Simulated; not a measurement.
# Infrared lines of RbH

RbH, cubic, space group Fm3̄m (No. 225), a = 5.788 Å. Zone-centre modes computed with LDA by linear response (a plane-wave cutoff of 420 eV and 8 × 8 × 8 k-points), at the computed lattice constants. Each line is drawn with a width of 12 cm⁻¹, chosen for the plot; the lines are those of transverse modes, and the longitudinal ones of polar modes lie higher.

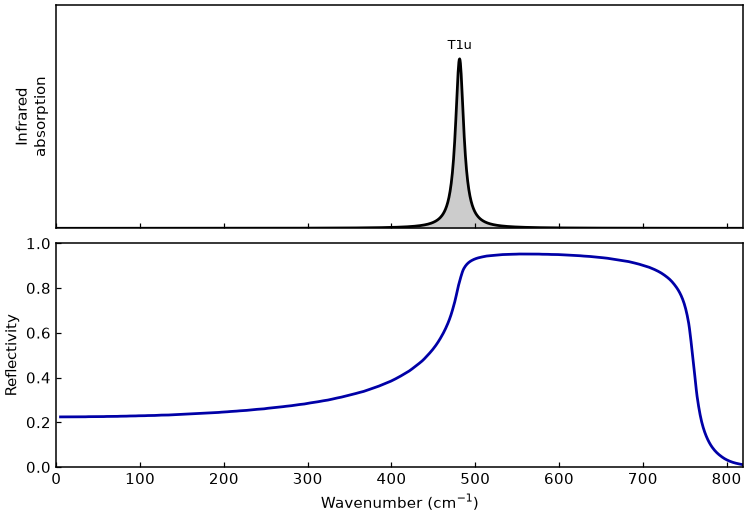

With two atoms in the primitive cell there are 3 optical modes. The two transverse ones lie at 481.3 cm⁻¹; the longitudinal one is lifted by its electric field. The vibrations raise the dielectric constant from 3.14 (electrons alone) to 7.82. By the Lyddane–Sachs–Teller relation the longitudinal partner of the single infrared mode then lies at 760 cm⁻¹. More than 80 % of the light is reflected from about 480 to 740 cm⁻¹: the reststrahlen band. The reflectivity treats each mode as an oscillator whose damping is assumed to be 2 % of its frequency. Away from the zone centre this structure has imaginary frequencies with LDA, so it isn't stable at this level.

The run (DFPT phonons, LDA, RbH, 2 atoms, k-mesh 8×8×8, cutoff 420 eV) took 6.2 s on 4 threads of Arm Neoverse V1, shared host.
